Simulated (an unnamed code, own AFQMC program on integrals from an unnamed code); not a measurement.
# Si2H2 (singlet): AFQMC on the coupled-cluster ladder at distance Si1–Si2 = 4.117 Å, cc-pVDZ

How near does AFQMC come to the top of the ladder for Si2H2 (singlet)?

Method: cc-pVDZ, frozen cores; program: unnamed code, Gaussian basis, and an in-house AFQMC program on its integrals; all values are calculated.

Plan: PBE (unrestricted); r2SCAN (unrestricted); PBE0 (unrestricted); B3LYP (unrestricted); wB97M-V (unrestricted); B2PLYP (unrestricted); CCSD(T) on RHF; CCSDT(Q) on RHF; Phaseless AFQMC, CISD trial on RHF; Phaseless AFQMC, single-determinant trial on RHF; UHF; CCSD(T) on UHF; CCSDT(Q) on UHF; Phaseless AFQMC, CISD trial on UHF.

3 further runs of the same task are left out: 3 that didn't finish.

**1. The system**

The geometry derives from a PBE0/def2-TZVP stationary point (not a proven minimum). One bond is set to the value named and the two fragments are kept rigid.

4 atoms, charge 0, spin multiplicity 1.

Atoms are counted from 1 here; the program's logs count them from 0.

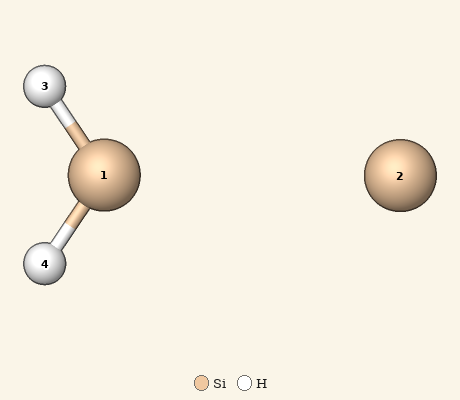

The structure; silicon light orange, hydrogen white; atoms are numbered from 1 in the order of the file.

As a file:

```tsv
atom	x (Å)	y (Å)	z (Å)
Si1	0.0000	0.0000	1.9585
Si2	0.0000	0.0000	-2.1585
H3	0.0000	1.2361	2.7865
H4	0.0000	-1.2361	2.7865
```

**2. PBE (unrestricted)**

Contents of in.yaml:

```yaml
crystal:
  periodic: [false, false, false]
  atoms:
    - {symbol: Si, position_ang: [0.000000, 0.000000, 1.958498]}
    - {symbol: Si, position_ang: [0.000000, 0.000000, -2.158502]}
    - {symbol: H, position_ang: [0.000000, 1.236053, 2.786490]}
    - {symbol: H, position_ang: [0.000000, -1.236053, 2.786490]}
basis:
  gaussian: {orbitals: cc-pVDZ}
magnetization: {spin_polarized: true, initial_magnetization: 0}
hamiltonian: {xc: {name: PBE}}
output: {orbitals: {seedname: orbitals}}
```

Launch:

```
> dft run in.yaml --threads 1 --pin off --events-out ev --progress --plain --max-ram 1382MiB
```

The log of the run:

```text
Functional definition: PBE
  name "PBE"
  cite "Perdew, Burke & Ernzerhof, Phys. Rev. Lett. 77, 3865 (1996) doi:10.1103/PhysRevLett.77.3865"
  parent pbe
  parameter kappa = 0.804
  parameter beta = 0.06672455060314922
  exchange = pbe_x(kappa = kappa, mu = beta*pi^2/3)
  correlation = pbe_c(beta = beta)
456 factors; integrals over basis functions are off by at most 1.2e-3 eV
mean field evaluation 1: about -15753.0471 eV, gradient 2.6e1 eV
mean field evaluation 2: about -15488.7185 eV, gradient 8.5e1 eV
mean field evaluation 4: about -15662.9524 eV, gradient 5.6e1 eV
mean field evaluation 8: about -15772.6763 eV, gradient 3.4e-1 eV
mean field evaluation 16: about -15772.8065 eV, gradient 8.6e-1 eV
mean field evaluation 32: about -15773.3686 eV, gradient 6.6e-2 eV
mean field evaluation 64: about -15773.3686 eV, gradient 7.0e-2 eV
mean field evaluation 96: about -15773.3570 eV, gradient 5.7e-2 eV
mean field evaluation 128: about -15772.6601 eV, gradient 3.8e0 eV
mean field evaluation 160: about -15773.1701 eV, gradient 2.1e-1 eV
mean field evaluation 192: about -15773.3415 eV, gradient 2.1e-1 eV
mean field evaluation 224: about -15772.9142 eV, gradient 1.9e-1 eV
mean field evaluation 256: about -15771.2734 eV, gradient 5.4e0 eV
mean field evaluation 288: about -15772.9449 eV, gradient 5.4e-1 eV
mean field evaluation 320: about -15773.2322 eV, gradient 5.3e-1 eV
mean field -15773.36995259 eV, -579.6606541834 hartree, gradient 2.1e-6 eV, S^2 1.019727; 23 other end points of the search recorded, 0 dependent functions left out
reference -15773.36998723 eV, -579.6606554566 hartree; 15, 15 occupied and 31, 31 virtual orbitals, 456 factors
Total energy: -15773.36998723 eV, -579.6606554566 hartree
```

It took 15 s on 1 thread of Intel Xeon Platinum 8488C (Sapphire Rapids), shared host.

From the report: ⟨S²⟩ of the determinant 1.020 (pure singlet: 0.00). The determinant is far from a pure spin state, so its energy mixes those of several spin states (harmless only where they are near-degenerate, as at dissociation).

**3. r2SCAN (unrestricted)**

in.yaml: that of step 2 with these lines changed.

```diff
@@ -10,3 +10,2 @@
 magnetization: {spin_polarized: true, initial_magnetization: 0}
-hamiltonian: {xc: {name: PBE}}
-output: {orbitals: {seedname: orbitals}}
+hamiltonian: {xc: {name: r2SCAN}}
```

Same command.

The log of the run (excerpt; [...] marks lines left out):

```text
Functional definition: r2SCAN
  name "r2SCAN"
  cite "Furness, Kaplan, Ning, Perdew & Sun, J. Phys. Chem. Lett. 11, 8208 (2020) doi:10.1021/acs.jpclett.0c02405"
  cite "Furness, Kaplan, Ning, Perdew & Sun, J. Phys. Chem. Lett. 11, 9248 (2020) doi:10.1021/acs.jpclett.0c03077"
  parent r2scan
[...]
456 factors; integrals over basis functions are off by at most 1.2e-3 eV
[...]
mean field -15779.91363141 eV, -579.9011299445 hartree, gradient 2.9e-6 eV, S^2 1.740613; 19 other end points of the search recorded, 0 dependent functions left out
reference -15779.91364362 eV, -579.9011303934 hartree; 15, 15 occupied and 31, 31 virtual orbitals, 456 factors
Total energy: -15779.91364362 eV, -579.9011303934 hartree
```

Wall time 33 s (1 thread of Intel Xeon Platinum 8488C (Sapphire Rapids), shared host).

From the report: ⟨S²⟩ of the determinant 1.741 (pure singlet: 0.00). The determinant is far from a pure spin state, so its energy mixes those of several spin states (harmless only where they are near-degenerate, as at dissociation).

**4. PBE0 (unrestricted)**

in.yaml: that of step 3 with these lines changed.

```diff
@@ -10,2 +10,3 @@
 magnetization: {spin_polarized: true, initial_magnetization: 0}
-hamiltonian: {xc: {name: r2SCAN}}
+hamiltonian: {xc: {name: PBE0}}
+output: {orbitals: {seedname: orbitals}}
```

The command is unchanged.

The log of the run (excerpt; [...] marks lines left out):

```text
Functional definition: PBE0
  name "PBE0"
  cite "Adamo & Barone, J. Chem. Phys. 110, 6158 (1999) doi:10.1063/1.478522"
  cite "Perdew, Burke & Ernzerhof, Phys. Rev. Lett. 77, 3865 (1996) doi:10.1103/PhysRevLett.77.3865"
  parent pbe
[...]
456 factors; integrals over basis functions are off by at most 1.2e-3 eV
[...]
mean field -15774.79627132 eV, -579.7130704301 hartree, gradient 2.4e-6 eV, S^2 1.263791; 23 other end points of the search recorded, 0 dependent functions left out
reference -15774.79629715 eV, -579.7130713793 hartree; 15, 15 occupied and 31, 31 virtual orbitals, 456 factors
Total energy: -15774.79629715 eV, -579.7130713793 hartree
```

Wall time 31 s (1 thread of Intel Xeon Platinum 8488C (Sapphire Rapids), shared host).

From the report: ⟨S²⟩ of the determinant 1.264 (pure singlet: 0.00). The determinant is far from a pure spin state, so its energy mixes those of several spin states (harmless only where they are near-degenerate, as at dissociation).

**5. B3LYP (unrestricted)**

in.yaml: that of step 4 with these lines changed.

```diff
@@ -10,3 +10,2 @@
 magnetization: {spin_polarized: true, initial_magnetization: 0}
-hamiltonian: {xc: {name: PBE0}}
-output: {orbitals: {seedname: orbitals}}
+hamiltonian: {xc: {name: B3LYP}}
```

Same command.

The log of the run (excerpt; [...] marks lines left out):

```text
Functional definition: B3LYP
  name "B3LYP"
  cite "Stephens, Devlin, Chabalowski & Frisch, J. Phys. Chem. 98, 11623 (1994) doi:10.1021/j100096a001"
  cite "Becke, Phys. Rev. A 38, 3098 (1988) doi:10.1103/PhysRevA.38.3098"
  cite "Lee, Yang & Parr, Phys. Rev. B 37, 785 (1988) doi:10.1103/PhysRevB.37.785"
  cite "Vosko, Wilk & Nusair, Can. J. Phys. 58, 1200 (1980) doi:10.1139/p80-159"
[...]
456 factors; integrals over basis functions are off by at most 1.2e-3 eV
[...]
mean field -15782.80368376 eV, -580.0073374096 hartree, gradient 1.6e-6 eV, S^2 1.057322; 22 other end points of the search recorded, 0 dependent functions left out
reference -15782.80391888 eV, -580.0073460502 hartree; 15, 15 occupied and 31, 31 virtual orbitals, 456 factors
Total energy: -15782.80391888 eV, -580.0073460502 hartree
```

Run time: 24 s. Hardware: 1 thread of Intel Xeon Platinum 8488C (Sapphire Rapids), shared host.

From the report: ⟨S²⟩ of the determinant 1.057 (pure singlet: 0.00). The determinant is far from a pure spin state, so its energy mixes those of several spin states (harmless only where they are near-degenerate, as at dissociation).

**6. wB97M-V (unrestricted)**

in.yaml: that of step 5 with these lines changed.

```diff
@@ -10,2 +10,3 @@
 magnetization: {spin_polarized: true, initial_magnetization: 0}
-hamiltonian: {xc: {name: B3LYP}}
+hamiltonian: {xc: {name: wB97M-V}}
+output: {orbitals: {seedname: orbitals}}
```

Same command.

The log of the run (excerpt; [...] marks lines left out):

```text
Functional definition: wB97M-V
  name "wB97M-V"
  cite "Mardirossian & Head-Gordon, J. Chem. Phys. 144, 214110 (2016) doi:10.1063/1.4952647"
  cite "Becke, J. Chem. Phys. 107, 8554 (1997) doi:10.1063/1.475007"
  cite "Vydrov & Van Voorhis, J. Chem. Phys. 133, 244103 (2010) doi:10.1063/1.3521275"
  # Of w^i u^j: cxij and so on, Table III.
[...]
  gx(w, u) = 1 - cx + cx01*u + cx10*w
  gss(w, u) = css00 + css04*u^4 + css10*w + css20*w^2 + css43*w^4*u^3
  gos(w, u) = cos00 + cos10*w + (cos20 + cos21*u)*w^2 + (cos60 + cos61*u)*w^6
[...]
      + integral(e_c_pw_mod_opposite_spin*gos(b97_w_opposite, b97_u_opposite)) + vv10(b, c)
456 factors; integrals over basis functions are off by at most 1.2e-3 eV
166 factors; integrals over basis functions are off by at most 1.4e-5 eV
[...]
mean field -15780.18188191 eV, -579.9109879686 hartree, gradient 5.0e-6 eV, S^2 1.002414; 7 other end points of the search recorded, 0 dependent functions left out
reference -15780.18192071 eV, -579.9109893945 hartree; 15, 15 occupied and 31, 31 virtual orbitals, 456 factors
Total energy: -15780.18192071 eV, -579.9109893945 hartree
```

Run time: 40 s. Hardware: 1 thread of Intel Xeon Platinum 8488C (Sapphire Rapids), shared host.

From the report: ⟨S²⟩ of the determinant 1.002 (pure singlet: 0.00). The determinant is far from a pure spin state, so its energy mixes those of several spin states (harmless only where they are near-degenerate, as at dissociation).

**7. B2PLYP (unrestricted)**

in.yaml: that of step 6 with these lines changed.

```diff
@@ -10,3 +10,3 @@
 magnetization: {spin_polarized: true, initial_magnetization: 0}
-hamiltonian: {xc: {name: wB97M-V}}
-output: {orbitals: {seedname: orbitals}}
+hamiltonian: {xc: {name: B2PLYP}}
+correlation: {electrons: outside_noble_gas}
```

Same command.

The log of the run (excerpt; [...] marks lines left out):

```text
Functional definition: B2PLYP
  name "B2PLYP"
  cite "Grimme, J. Chem. Phys. 124, 034108 (2006) doi:10.1063/1.2148954"
  cite "Becke, Phys. Rev. A 38, 3098 (1988) doi:10.1103/PhysRevA.38.3098"
  cite "Lee, Yang & Parr, Phys. Rev. B 37, 785 (1988) doi:10.1103/PhysRevB.37.785"
[...]
456 factors; integrals over basis functions are off by at most 1.2e-3 eV
[...]
mean field -15773.49524813 eV, -579.6652587098 hartree, gradient 8.8e-11 eV, S^2 1.313544; 16 other end points of the search recorded, 0 dependent functions left out
10 core orbitals not correlated: weight in the atoms' cores, before any rotation towards them, 1.000 or more for the frozen orbitals, at most 0.000 for the correlated occupied ones
reference -15773.49539663 eV, -579.6652641669 hartree; 5, 5 occupied and 31, 31 virtual orbitals, 456 factors
second order -4.27708858 eV of doubles, -0.00000000 eV of singles
Total energy: -15774.65021054 eV, -579.7077027955 hartree
```

Wall time 18 s (1 thread of Intel Xeon Platinum 8488C (Sapphire Rapids), shared host).

From the report: ⟨S²⟩ of the determinant 1.314 (pure singlet: 0.00). The determinant is far from a pure spin state, so its energy mixes those of several spin states (harmless only where they are near-degenerate, as at dissociation).

**8. CCSD(T) on RHF**

in.yaml: that of step 7 with these lines changed.

```diff
@@ -9,4 +9,3 @@
   gaussian: {orbitals: cc-pVDZ}
-magnetization: {spin_polarized: true, initial_magnetization: 0}
-hamiltonian: {xc: {name: B2PLYP}}
-correlation: {electrons: outside_noble_gas}
+magnetization: {spin_polarized: false}
+correlation: {method: ccsd_t, electrons: outside_noble_gas, hamiltonian_folder: ham}
```

Launched as before.

The log of the run (excerpt; [...] marks lines left out):

```text
Functional definition: HF
  name "HF"
  cite "Fock, Z. Phys. 61, 126 (1930) doi:10.1007/BF01340294"
  parent pbe
[...]
456 factors; integrals over basis functions are off by at most 1.2e-3 eV
[...]
mean field -15749.99591541 eV, -578.8016741608 hartree, gradient 3.1e-6 eV, S^2 0.000000; 14 other end points of the search recorded, 0 dependent functions left out; unrestricted orbitals would lower it
[...]
determinant -15749.99591541 eV, -578.8016741608 hartree, with singles and doubles -15755.41958879 eV, -579.0009904809 hartree
determinant -15749.97340941 eV, -578.8008470805 hartree, with singles and doubles -15755.40519695 eV, -579.0004615907 hartree
determinant -15749.47579467 eV, -578.7825600759 hartree, with singles and doubles -15755.10325834 eV, -578.9893655514 hartree
determinant -15749.99591541 eV, -578.8016741608 hartree, with singles and doubles -15755.46082955 eV, -579.0025060511 hartree
determinant -15749.97340941 eV, -578.8008470805 hartree, with singles and doubles -15755.43433994 eV, -579.0015325759 hartree
determinant -15749.47579467 eV, -578.7825600759 hartree, with singles and doubles -15755.16276032 eV, -578.9915522087 hartree
unrestricted determinant -15751.53559238 eV, -578.8582562457 hartree, S^2 1.5765
10 core orbitals not correlated: weight in the atoms' cores, before any rotation towards them, 1.000 or more for the frozen orbitals, at most 0.000 for the correlated occupied ones
reference -15749.99591541 eV, -578.8016741608 hartree; 5, 5 occupied and 31, 31 virtual orbitals, 456 factors
second order -3.90769105 eV of doubles, -0.00000000 eV of singles
cycle   1  -5.46491449 eV  change   -3.5e-7 eV  update   3.6e-6
perturbative correction -0.16687797 eV, -0.0061326524 hartree
Total energy: -15755.62770787 eV, -579.0086387163 hartree
```

Run time: 2.5 s. Hardware: 1 thread of Intel Xeon Platinum 8488C (Sapphire Rapids), shared host.

From the report: correlation -5.6318 eV; T1 0.022; largest double amplitude 0.35.

This run also writes the integrals to the folder ham.

**9. CCSDT(Q) on RHF**

in.yaml: that of step 8 with these lines changed.

```diff
@@ -10,2 +10,2 @@
 magnetization: {spin_polarized: false}
-correlation: {method: ccsd_t, electrons: outside_noble_gas, hamiltonian_folder: ham}
+correlation: {method: ccsdt_q, electrons: outside_noble_gas}
```

The command is unchanged.

The log of the run (excerpt; [...] marks lines left out):

```text
Functional definition: HF
  name "HF"
  cite "Fock, Z. Phys. 61, 126 (1930) doi:10.1007/BF01340294"
  parent pbe
[...]
850 factors; integrals over basis functions are off by at most 1.6e-7 eV
[...]
mean field -15749.99599068 eV, -578.8016769268 hartree, gradient 3.2e-6 eV, S^2 0.000000; 14 other end points of the search recorded, 0 dependent functions left out; unrestricted orbitals would lower it
[...]
determinant -15749.99599068 eV, -578.8016769268 hartree, with singles and doubles -15755.41967508 eV, -579.0009936521 hartree
determinant -15749.97346387 eV, -578.8008490817 hartree, with singles and doubles -15755.40526239 eV, -579.0004639955 hartree
determinant -15749.47583324 eV, -578.7825614935 hartree, with singles and doubles -15755.10331311 eV, -578.9893675642 hartree
determinant -15749.99599068 eV, -578.8016769268 hartree, with singles and doubles -15755.46091756 eV, -579.0025092852 hartree
determinant -15749.97346387 eV, -578.8008490817 hartree, with singles and doubles -15755.43441885 eV, -579.0015354756 hartree
determinant -15749.47583324 eV, -578.7825614935 hartree, with singles and doubles -15755.16282420 eV, -578.9915545563 hartree
unrestricted determinant -15751.53566174 eV, -578.8582587947 hartree, S^2 1.5765
10 core orbitals not correlated: weight in the atoms' cores, before any rotation towards them, 1.000 or more for the frozen orbitals, at most 0.000 for the correlated occupied ones
reference -15749.99599068 eV, -578.8016769268 hartree; 5, 5 occupied and 31, 31 virtual orbitals, 850 factors
second order -3.90774409 eV of doubles, -0.00000000 eV of singles
cycle   1  -4.83473045 eV  change   -9.3e-1 eV  update   9.9e-2
[...]
cycle  53  -5.69396246 eV  change   -1.6e-9 eV  update   8.5e-7
perturbative correction -0.01672460 eV, -0.0006146178 hartree
WARN: the results are in doubt because among natural orbitals the method converges to other amplitudes
Total energy: -15755.70667774 eV, -579.0115408055 hartree
In doubt: among natural orbitals the method converges to other amplitudes
```

Run time: 8.5 s. Hardware: 1 thread of Intel Xeon Platinum 8488C (Sapphire Rapids), shared host.

From the report: correlation -5.7107 eV; T1 0.036; largest double amplitude 0.89. Mind the lines of doubt at the end of the log.

**10. Phaseless AFQMC, CISD trial on RHF**

It reads the integrals that the CCSD(T) run on this determinant wrote.

Launch:

```
> afqmc ham --method phaseless --trial cisd --walkers 60 --populations 1 --least-time 40 --time-step 0.005 --steps-per-block 50 --equilibration-blocks 40 --max-blocks 300 --target-error 0.00076 --factor-cut 1e-05 --seed 56 --release-times 0.24,0.51,0.99,1.62,2.4 --release-step 0.03 --release-every 4 --taylor-order 6
```

The log of the run:

```text
orbitals 36  electrons 5 5  factors 246 of 456
reference energy -578.80167416 Eh
CCSD correlation -0.20083187 Eh in 23 cycles, weight of the determinant in the CISD state 0.7228
energy of the start -579.002506 Eh
 block  time / (1/Eh)  mean weight  energy / Eh
     1     0.250  1.0000  -578.998271
     2     0.500  0.9988  -578.997699
     3     0.750  1.0007  -578.998163
     4     1.000  1.0009  -578.998867
     5     1.250  1.0003  -578.999872
     6     1.500  1.0001  -579.000843
     7     1.750  1.0005  -579.002208
     8     2.000  1.0013  -579.002311
     9     2.250  0.9986  -579.002226
    10     2.500  1.0012  -579.002406
    13     3.250  0.9995  -579.007394
    19     4.750  1.0003  -579.009312
    25     6.250  0.9990  -578.999632
    31     7.750  1.0014  -579.005138
    37     9.250  0.9995  -579.006198
    43    10.750  1.0008  -579.011021
    49    12.250  0.9989  -579.018482
    55    13.750  0.9996  -579.019807
    61    15.250  0.9990  -579.009673
    67    16.750  1.0003  -579.014999
    73    18.250  1.0001  -579.012560
    79    19.750  0.9997  -579.006061
    85    21.250  0.9991  -579.001039
    91    22.750  1.0004  -579.003946
    97    24.250  0.9984  -579.000773
   103    25.750  1.0008  -579.004878
   109    27.250  0.9999  -579.010030
   115    28.750  1.0018  -579.007500
   121    30.250  0.9971  -579.002504
   127    31.750  1.0013  -579.009781
   133    33.250  1.0011  -579.003922
   139    34.750  1.0019  -579.012820
   145    36.250  0.9991  -579.013606
   151    37.750  0.9981  -579.016254
   157    39.250  0.9998  -579.013437
   163    40.750  1.0007  -579.002781
   169    42.250  1.0007  -579.011729
   175    43.750  1.0009  -579.000214
   181    45.250  1.0017  -579.008720
   187    46.750  0.9975  -579.018752
   193    48.250  1.0008  -579.007906
   199    49.750  0.9992  -578.988523
   205    51.250  1.0000  -579.021976
   211    52.750  1.0010  -579.004420
   217    54.250  0.9976  -578.998855
   223    55.750  0.9995  -579.015566
   229    57.250  1.0007  -579.008721
   235    58.750  1.0007  -579.016490
   241    60.250  0.9987  -579.011102
   247    61.750  0.9988  -579.013947
blocks merged  error / Eh  count
     1  0.000413  210
     2  0.000501  105
     4  0.000631  52
     8  0.000740  26
    16  0.000760  13
released: time / (1/Eh)  energy / Eh  error  mean overlap
  0.24  -579.009603  0.000824  1.0034
  0.51  -579.010043  0.001028  1.0127
  0.99  -579.011095  0.001203  1.0025
  1.62  -579.012690  0.001855  0.9959
  2.40  -579.012759  0.002532  1.0019
energy -579.009130 +/- 0.000740 Eh
```

Energy -15755.6411 ± 0.0201 eV. Caveats: constraint bias not in the error.

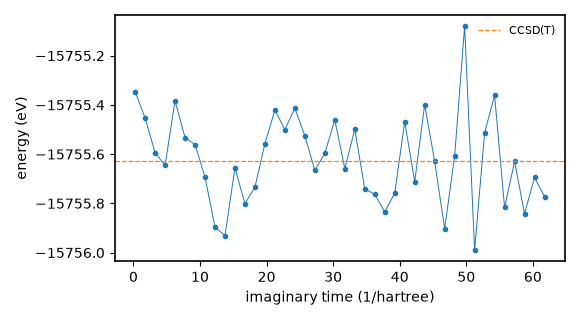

Block energies along the walk.

(Continued in part 2 of 2.)
